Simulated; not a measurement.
# ZrN: vibrational heat capacity

ZrN, cubic, space group Fm3̄m (No. 225); a = 4.595 Å. The phonons behind the curve were computed with PBE from force constants that density-functional perturbation theory gave on 4 × 4 × 4 wavevectors (a plane-wave cutoff of 420 eV and 20 × 20 × 20 k-points), at the computed lattice constants.

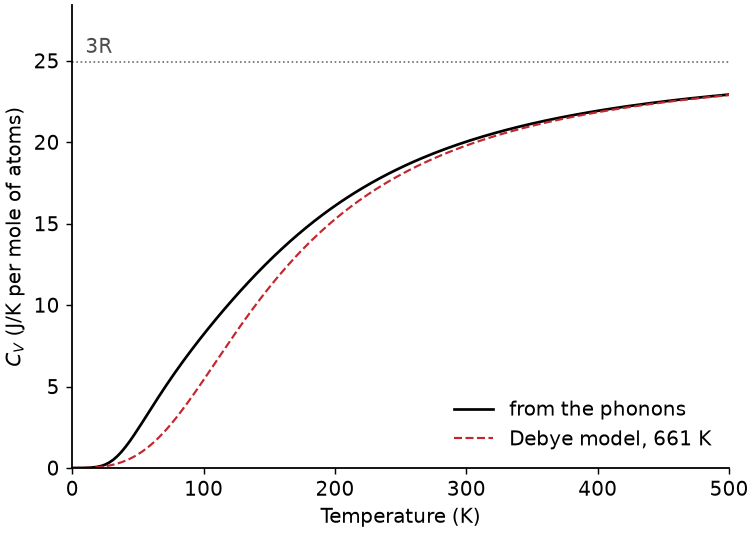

At 300 K the heat capacity is 20.0 J/K per mole of atoms, 80 % of the classical 3R = 24.9. Half of 3R is reached at 147 K and 90 % at 445 K. The highest phonon frequency is 501 cm⁻¹, which corresponds to 721 K: far below that temperature the stiffest modes are hardly excited. The dashed line is a Debye model with 661 K, taken from the second moment of the spectrum. It departs most near 88 K, where it is 2.9 J/K lower than the sum over the computed modes. All of this is harmonic, at constant volume.

The run (DFPT phonons, PBE, ZrN, 2 atoms, k-mesh 20×20×20, cutoff 420 eV, q-mesh 4×4×4) took 10 min on 4 threads of Arm Neoverse V2, shared host.
